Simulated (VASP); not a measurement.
# SrTiO₃: zone-centre modes as displacements

Tausonite (SrTiO₃, space group Pm3̄m, No. 221), a = 3.940 Å. The arrows show how the atoms move in three of the vibrations at the zone centre; half a period later all arrows turn round. Modes computed with r²SCAN+U in VASP (6 × 6 × 6 k-points), at the computed lattice constants.

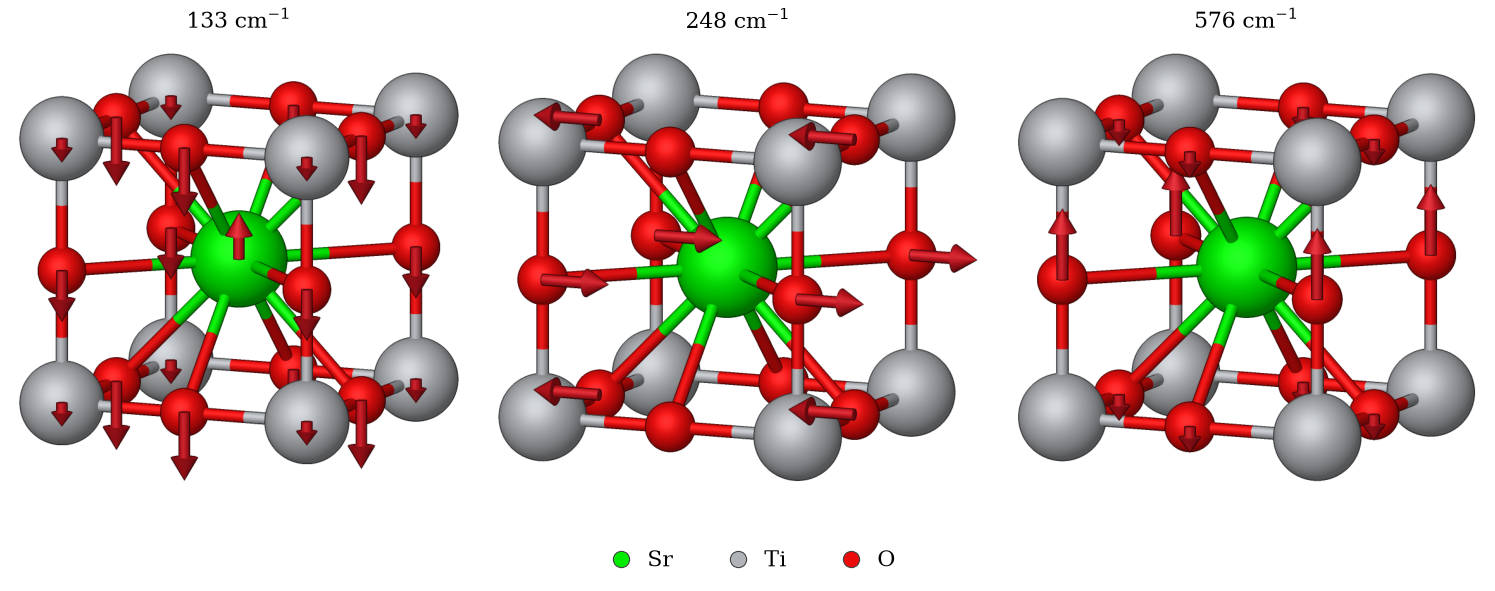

The mode at 133 cm⁻¹ is threefold, so the motion can also point elsewhere; in it O has 47 % of the kinetic energy. The mode at 248 cm⁻¹ is threefold, so the motion can also point elsewhere; in it the Sr atom and the Ti atom stay at rest and the O atoms move. The mode at 576 cm⁻¹ is threefold, so the motion can also point elsewhere; in it O has 99 % of the kinetic energy.

The lowest polar modes of SrTiO₃ at the zone centre depend strongly on volume, functional and k-points, so their values here are no measure of the real ones.

The run (VASP, finite displacements, r2SCAN+U, spin-polarised, SrTiO3, 5 atoms, k-mesh 6×6×6, cutoff 520 eV) took 5.9 min on 4 MPI ranks of Intel Xeon 6975P-C (Granite Rapids), shared host.
